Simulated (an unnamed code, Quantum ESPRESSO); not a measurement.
# LaN: band edges in two programs

How far can the band-edge numbers of LaN be trusted? Compute them twice, with different programs.

Method: DFT LDA, scalar-relativistic, plane waves, GBRV ultrasoft pseudopotentials, in the first sound run; inputs show where later runs differ, in Quantum ESPRESSO 7.5 and the unnamed code.

### Step 1. The structure

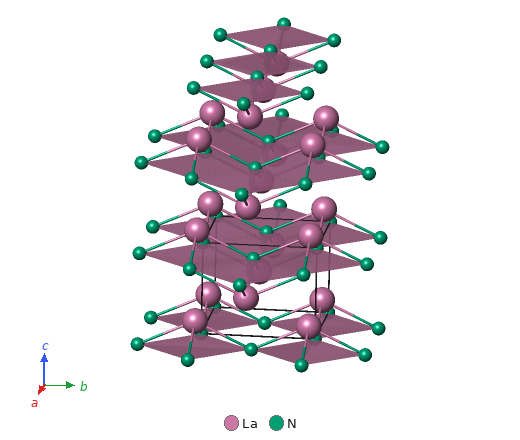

Start, viewed slightly off an axis; lanthanum pink, nitrogen teal. 2×1×3 cells are drawn. Some periodic images of atoms are drawn too.

### Step 2. Ground state, Quantum ESPRESSO

The self-consistent density of the unstrained cell, on which its band runs build.

Contents of scf.in:

```
&control
   calculation = 'scf'
   prefix = 'x'
   outdir = './tmp'
   pseudo_dir = './pseudo'
   tprnfor = .true.
   tstress = .true.
/
&system
   ibrav = 0
   nat = 4
   ntyp = 2
   ecutwfc = 45.0
   ecutrho = 270.0
   occupations = 'fixed'
   nbnd = 18
/
&electrons
   conv_thr = 1.0d-12
   mixing_beta = 0.7
   electron_maxstep = 100
/
ATOMIC_SPECIES
 La    138.9055  La.upf
 N      14.0070  N.upf
CELL_PARAMETERS angstrom
     4.359285143    0.000000000    0.000000000
     0.000000000    4.359285143    0.000000000
     0.000000000    0.000000000    3.550002378
ATOMIC_POSITIONS crystal
 La     0.500000000   0.000000000   0.284665399
 La     0.000000000   0.500000000   0.715334601
 N      0.500000000   0.500000000   0.000000000
 N      0.000000000   0.000000000   0.000000000
K_POINTS automatic
 6 6 6 0 0 0
```

Started as:

```bash
> OMP_NUM_THREADS=1 mpirun -n 4 pw.x -nk 4 -in scf.in > scf.out
```

Output:

```text
Program PWSCF v.7.5

     This program is part of the open-source Quantum ESPRESSO suite
     for quantum simulation of materials; please cite
         "P. Giannozzi et al., J. Phys.:Condens. Matter 21 395502 (2009);
         "P. Giannozzi et al., J. Phys.:Condens. Matter 29 465901 (2017);
         "P. Giannozzi et al., J. Chem. Phys. 152 154105 (2020);
     in publications or presentations arising from this work. More details at

     Message from routine setup:
     using ibrav=0 with symmetry is DISCOURAGED, use correct ibrav instead

     G-vector sticks info
     --------------------
     sticks:   dense  smooth     PW     G-vecs:    dense   smooth      PW
     Sum        1465     973    293                34155    18601    3131

     Using Slab Decomposition

     bravais-lattice index     =            0
     lattice parameter (alat)  =       8.2379  a.u.
     unit-cell volume          =     455.2561 (a.u.)^3
     number of atoms/cell      =            4
     number of atomic types    =            2
     number of electrons       =        32.00
     number of Kohn-Sham states=           18
     kinetic-energy cutoff     =      45.0000  Ry
     charge density cutoff     =     270.0000  Ry
     scf convergence threshold =      1.0E-12
     mixing beta               =       0.7000
     number of iterations used =            8  plain     mixing
     Exchange-correlation= SLA  PZ   NOGX NOGC
                           (   1   1   0   0   0   0   0)

     celldm(1)=   8.237855  celldm(2)=   0.000000  celldm(3)=   0.000000
     celldm(4)=   0.000000  celldm(5)=   0.000000  celldm(6)=   0.000000

     crystal axes: (cart. coord. in units of alat)
               a(1) = (   1.000000   0.000000   0.000000 )
               a(2) = (   0.000000   1.000000   0.000000 )
               a(3) = (   0.000000   0.000000   0.814354 )

     reciprocal axes: (cart. coord. in units 2 pi/alat)
               b(1) = (  1.000000  0.000000  0.000000 )
               b(2) = (  0.000000  1.000000  0.000000 )
               b(3) = (  0.000000  0.000000  1.227967 )

     PseudoPot. # 1 for La read from file:
     ./pseudo/La.upf
     Pseudo is Ultrasoft + core correction, Zval = 11.0
     Using radial grid of  995 points,  8 beta functions with:
                l(1) =   0
                l(2) =   0
                l(3) =   1
                l(4) =   1
                l(5) =   2
                l(6) =   2
                l(7) =   3
                l(8) =   3
     Q(r) pseudized with  8 coefficients,  rinner =    1.700   1.700   1.700
                                                       1.700   1.700   1.700
                                                       1.700

     PseudoPot. # 2 for N  read from file:
     ./pseudo/N.upf
     Pseudo is Ultrasoft + core correction, Zval =  5.0
     Using radial grid of  729 points,  4 beta functions with:
                l(1) =   0
                l(2) =   0
                l(3) =   1
                l(4) =   1
     Q(r) pseudized with  8 coefficients,  rinner =    0.900   0.900   0.900

     atomic species   valence    mass     pseudopotential
     La               11.00   138.90550     La( 1.00)
     N                 5.00    14.00700     N ( 1.00)

     16 Sym. Ops., with inversion, found ( 8 have fractional translation)

   Cartesian axes

     site n.     atom                  positions (alat units)
         1        La     tau(   1) = (   0.5000000   0.0000000   0.2318185  )
         2        La     tau(   2) = (   0.0000000   0.5000000   0.5825358  )
         3        N      tau(   3) = (   0.5000000   0.5000000   0.0000000  )
         4        N      tau(   4) = (   0.0000000   0.0000000   0.0000000  )

     number of k points=    40
                       cart. coord. in units 2pi/alat
        k(    1) = (   0.0000000   0.0000000   0.0000000), wk =   0.0092593
        k(    2) = (   0.0000000   0.0000000   0.2046611), wk =   0.0185185
        k(    3) = (   0.0000000   0.0000000   0.4093223), wk =   0.0185185
        k(    4) = (   0.0000000   0.0000000  -0.6139834), wk =   0.0092593
        k(    5) = (   0.0000000   0.1666667   0.0000000), wk =   0.0370370
        k(    6) = (   0.0000000   0.1666667   0.2046611), wk =   0.0740741
        k(    7) = (   0.0000000   0.1666667   0.4093223), wk =   0.0740741
        k(    8) = (   0.0000000   0.1666667  -0.6139834), wk =   0.0370370
        k(    9) = (   0.0000000   0.3333333   0.0000000), wk =   0.0370370
        k(   10) = (   0.0000000   0.3333333   0.2046611), wk =   0.0740741
        k(   11) = (   0.0000000   0.3333333   0.4093223), wk =   0.0740741
        k(   12) = (   0.0000000   0.3333333  -0.6139834), wk =   0.0370370
        k(   13) = (   0.0000000  -0.5000000   0.0000000), wk =   0.0185185
        k(   14) = (   0.0000000  -0.5000000   0.2046611), wk =   0.0370370
        k(   15) = (   0.0000000  -0.5000000   0.4093223), wk =   0.0370370
        k(   16) = (   0.0000000  -0.5000000  -0.6139834), wk =   0.0185185
[...]
k(   33) = (   0.3333333  -0.5000000   0.0000000), wk =   0.0370370
        k(   34) = (   0.3333333  -0.5000000   0.2046611), wk =   0.0740741
        k(   35) = (   0.3333333  -0.5000000   0.4093223), wk =   0.0740741
        k(   36) = (   0.3333333  -0.5000000  -0.6139834), wk =   0.0370370
        k(   37) = (  -0.5000000  -0.5000000   0.0000000), wk =   0.0092593
        k(   38) = (  -0.5000000  -0.5000000   0.2046611), wk =   0.0185185
        k(   39) = (  -0.5000000  -0.5000000   0.4093223), wk =   0.0185185
        k(   40) = (  -0.5000000  -0.5000000  -0.6139834), wk =   0.0092593

     Dense  grid:    34155 G-vectors     FFT dimensions: (  48,  48,  36)

     Smooth grid:    18601 G-vectors     FFT dimensions: (  36,  36,  30)

     Check: negative core charge=   -0.000002

     Initial potential from superposition of free atoms

     starting charge      31.9427, renormalised to      32.0000

     negative rho (up, down):  1.635E-01 0.000E+00
     Starting wfcs are   48 randomized atomic wfcs

     per-process dynamical memory:    41.5 Mb

     Self-consistent Calculation

     iteration #  1     ecut=    45.00 Ry     beta= 0.70
     Davidson diagonalization with overlap
     ethr =  1.00E-02,  avg # of iterations =  2.0

     negative rho (up, down):  1.541E-01 0.000E+00

     total energy              =    -244.07230559 Ry
     estimated scf accuracy    <       1.79223607 Ry

     iteration #  2     ecut=    45.00 Ry     beta= 0.70
     Davidson diagonalization with overlap
     ethr =  5.60E-03,  avg # of iterations =  5.2

     negative rho (up, down):  7.559E-02 0.000E+00

[...]
total energy              =    -245.11500411 Ry
     estimated scf accuracy    <          4.5E-10 Ry

     iteration # 16     ecut=    45.00 Ry     beta= 0.70
     Davidson diagonalization with overlap
     ethr =  1.42E-12,  avg # of iterations =  4.3

     negative rho (up, down):  1.027E-01 0.000E+00

     total energy              =    -245.11500411 Ry
     estimated scf accuracy    <          1.8E-11 Ry

     iteration # 17     ecut=    45.00 Ry     beta= 0.70
     Davidson diagonalization with overlap
     ethr =  1.00E-13,  avg # of iterations =  5.5

     negative rho (up, down):  1.027E-01 0.000E+00

     total energy              =    -245.11500411 Ry
     estimated scf accuracy    <          8.1E-11 Ry

     iteration # 18     ecut=    45.00 Ry     beta= 0.70
     Davidson diagonalization with overlap
     ethr =  1.00E-13,  avg # of iterations =  4.0

     negative rho (up, down):  1.027E-01 0.000E+00

     End of self-consistent calculation

          k = 0.0000 0.0000 0.0000 (  2303 PWs)   bands (ev):

   -18.1688 -17.5877  -2.5529  -2.5529  -2.0334  -0.9432  -0.9432  -0.7334
     1.0012   1.9224  10.1705  12.0533  12.0533  12.1285  13.0498  13.0498
    14.4836  15.5999

          k = 0.0000 0.0000 0.2047 (  2350 PWs)   bands (ev):

   -18.1034 -17.5913  -2.4249  -2.4249  -2.3847  -1.1736  -1.0077  -1.0077
     1.0795   2.2456  10.3940  11.3488  11.6233  11.6233  12.7897  12.7897
    14.6806  15.7533

          k = 0.0000 0.0000 0.4093 (  2322 PWs)   bands (ev):

   -17.9449 -17.6241  -2.9868  -2.0891  -2.0891  -1.9073  -1.2179  -1.2179
     1.2465   2.7473  10.2397  10.3599  11.0520  11.0520  12.1115  12.1115
    15.2033  16.3669

          k = 0.0000 0.0000-0.6140 (  2318 PWs)   bands (ev):

   -17.8211 -17.6841  -3.2505  -2.2337  -1.7717  -1.7717  -1.4735  -1.4735
     1.3361   2.9649   9.7859  10.1812  10.8712  10.8712  11.7255  11.7255
    15.6646  16.3269

          k = 0.0000 0.1667 0.0000 (  2319 PWs)   bands (ev):

   -18.1273 -17.6233  -2.7223  -2.4569  -2.0680  -1.2804  -1.0650  -0.7973
     1.4396   2.4023  10.3471  11.8007  11.9151  12.0886  12.7952  12.8737
    14.9075  15.6740

          k = 0.0000 0.1667 0.2047 (  2313 PWs)   bands (ev):

   -18.0658 -17.6216  -2.7442  -2.3373  -2.2566  -1.5284  -1.1101  -0.9437
     1.4910   2.5579  10.5218  11.0261  11.5650  11.8933  12.5514  12.6918
    15.1115  15.8641

          k = 0.0000 0.1667 0.4093 (  2324 PWs)   bands (ev):

   -17.9188 -17.6404  -3.1479  -2.3240  -2.0274  -1.8766  -1.2709  -1.1793
     1.6146   2.7858  10.1223  10.3298  10.9161  11.5752  11.8248  12.4193
    15.6130  16.4503

          k = 0.0000 0.1667-0.6140 (  2308 PWs)   bands (ev):

   -17.8065 -17.6875  -3.3866  -2.5294  -1.7416  -1.6138  -1.4822  -1.4691
     1.6850   2.8732   9.8803   9.9440  10.7094  11.4165  11.5404  12.1763
    15.9844  16.6002

          k = 0.0000 0.3333 0.0000 (  2314 PWs)   bands (ev):

[...]
15.4187  15.5975

          k = 0.0000 0.3333 0.2047 (  2320 PWs)   bands (ev):

[...]
15.6499  15.8686

          k = 0.0000 0.3333 0.4093 (  2312 PWs)   bands (ev):

[...]
16.3836  16.5110

          k = 0.0000 0.3333-0.6140 (  2316 PWs)   bands (ev):

[...]
16.5666  16.6139

          k = 0.0000-0.5000 0.0000 (  2310 PWs)   bands (ev):

[...]
15.4254  15.4254

          k = 0.0000-0.5000 0.2047 (  2300 PWs)   bands (ev):

[...]
15.7389  15.7389

          k = 0.0000-0.5000 0.4093 (  2328 PWs)   bands (ev):

[...]
16.5805  16.5805

          k = 0.0000-0.5000-0.6140 (  2356 PWs)   bands (ev):

[...]
16.7319  16.7319

          k = 0.1667 0.1667 0.0000 (  2317 PWs)   bands (ev):

[...]
k = 0.1667 0.1667 0.2047 (  2322 PWs)   bands (ev):

[...]
k = 0.1667 0.1667 0.4093 (  2314 PWs)   bands (ev):

[...]
k = 0.1667 0.1667-0.6140 (  2316 PWs)   bands (ev):

[...]
k = 0.1667 0.3333 0.0000 (  2317 PWs)   bands (ev):

[...]
k = 0.1667 0.3333 0.2047 (  2316 PWs)   bands (ev):

[...]
k = 0.1667 0.3333 0.4093 (  2317 PWs)   bands (ev):

[...]
k = 0.1667 0.3333-0.6140 (  2320 PWs)   bands (ev):

[...]
k = 0.1667-0.5000 0.0000 (  2308 PWs)   bands (ev):

[...]
k = 0.1667-0.5000 0.2047 (  2306 PWs)   bands (ev):

[...]
k = 0.1667-0.5000 0.4093 (  2328 PWs)   bands (ev):

[...]
k = 0.1667-0.5000-0.6140 (  2344 PWs)   bands (ev):

[...]
k = 0.3333 0.3333 0.0000 (  2316 PWs)   bands (ev):

[...]
k = 0.3333 0.3333 0.2047 (  2321 PWs)   bands (ev):

[...]
k = 0.3333 0.3333 0.4093 (  2330 PWs)   bands (ev):

[...]
k = 0.3333 0.3333-0.6140 (  2320 PWs)   bands (ev):

[...]
k = 0.3333-0.5000 0.0000 (  2328 PWs)   bands (ev):

[...]
15.3078  15.3078

          k = 0.3333-0.5000 0.2047 (  2318 PWs)   bands (ev):

[...]
15.7216  15.7216

          k = 0.3333-0.5000 0.4093 (  2328 PWs)   bands (ev):

[...]
16.1930  16.1931

          k = 0.3333-0.5000-0.6140 (  2324 PWs)   bands (ev):

[...]
16.2693  16.2696

          k =-0.5000-0.5000 0.0000 (  2320 PWs)   bands (ev):

   -17.8399 -17.8399  -3.9929  -3.9929  -1.1514  -1.1514  -0.7792  -0.7792
     3.7523   3.7523   9.9866   9.9866  11.7660  11.7660  12.5434  12.5434
    15.1746  15.1746

          k =-0.5000-0.5000 0.2047 (  2304 PWs)   bands (ev):

   -17.8077 -17.8077  -3.8093  -3.8093  -1.5088  -1.5088  -0.9974  -0.9974
     3.7265   3.7265  10.4737  10.4737  11.8268  11.8268  12.3603  12.3603
    15.6794  15.6794

          k =-0.5000-0.5000 0.4093 (  2352 PWs)   bands (ev):

   -17.7422 -17.7422  -3.3020  -3.3020  -2.1476  -2.1476  -1.5865  -1.5865
     3.6943   3.6943  11.3177  11.3177  11.9539  11.9539  12.1512  12.1512
    16.2841  16.4433

          k =-0.5000-0.5000-0.6140 (  2328 PWs)   bands (ev):

   -17.7088 -17.7088  -2.7898  -2.7898  -2.4379  -2.4379  -2.1449  -2.1449
     3.6872   3.6872  11.6978  11.6978  12.0206  12.0206  12.0973  12.0973
    16.2827  16.2830

     highest occupied, lowest unoccupied level (ev):    13.3071   14.4836

!    total energy              =    -245.11500411 Ry
     estimated scf accuracy    <          6.2E-13 Ry

     The total energy is the sum of the following terms:
     one-electron contribution =       7.41847199 Ry
     hartree contribution      =      17.91512797 Ry
     xc contribution           =    -108.88922454 Ry
     ewald contribution        =    -161.55937953 Ry

     convergence has been achieved in  18 iterations

     negative rho (up, down):  1.027E-01 0.000E+00

     Forces acting on atoms (cartesian axes, Ry/au):

     atom    1 type  1   force =     0.00000000    0.00000000    0.00001186
     atom    2 type  1   force =     0.00000000    0.00000000   -0.00001186
     atom    3 type  2   force =     0.00000000    0.00000000    0.00000000
     atom    4 type  2   force =     0.00000000    0.00000000    0.00000000

     Total force =     0.000017     Total SCF correction =     0.000001

     Computing stress (Cartesian axis) and pressure

     negative rho (up, down):  1.027E-01 0.000E+00
          total   stress  (Ry/bohr**3)                   (kbar)     P=        0.45
   0.00000284   0.00000000   0.00000000            0.42        0.00        0.00
   0.00000000   0.00000284   0.00000000            0.00        0.42        0.00
   0.00000000   0.00000000   0.00000354            0.00        0.00        0.52

     Writing all to output data dir ./tmp/x.save/ :
     XML data file, charge density, pseudopotentials, collected wavefunctions

   JOB DONE.
```

Wall time 17 s (4 MPI ranks of Intel Xeon Platinum 8488C (Sapphire Rapids), shared host); peak memory 0.16 GiB; 67 s of CPU time.

A gap read on the k-mesh alone can miss the band edges.

This step gave:

- free energy: -3334.9595 eV
- energy per atom: -833.7399 eV
- volume per atom: 16.87 Å³
- pressure: 0.04533 GPa
- gap on the ground-state mesh: 1.176 eV

At this level the gap is 1.18 eV on the k-mesh of the self-consistent run, which can miss the band edges.

(Part 1 of 5 ends here.)

[Launcher and loader lines and one remark on files are left out of these logs.]

[Logs are printed without paths, hosts, clocks, repeated set-up lines and the standing remarks that a program may print on its own settings, such as how far it seeks lower states.]

[Hosts, paths, dates, database ids (printed as entryN), source tags and the programs' standing remarks are cut or masked in the printed files.]
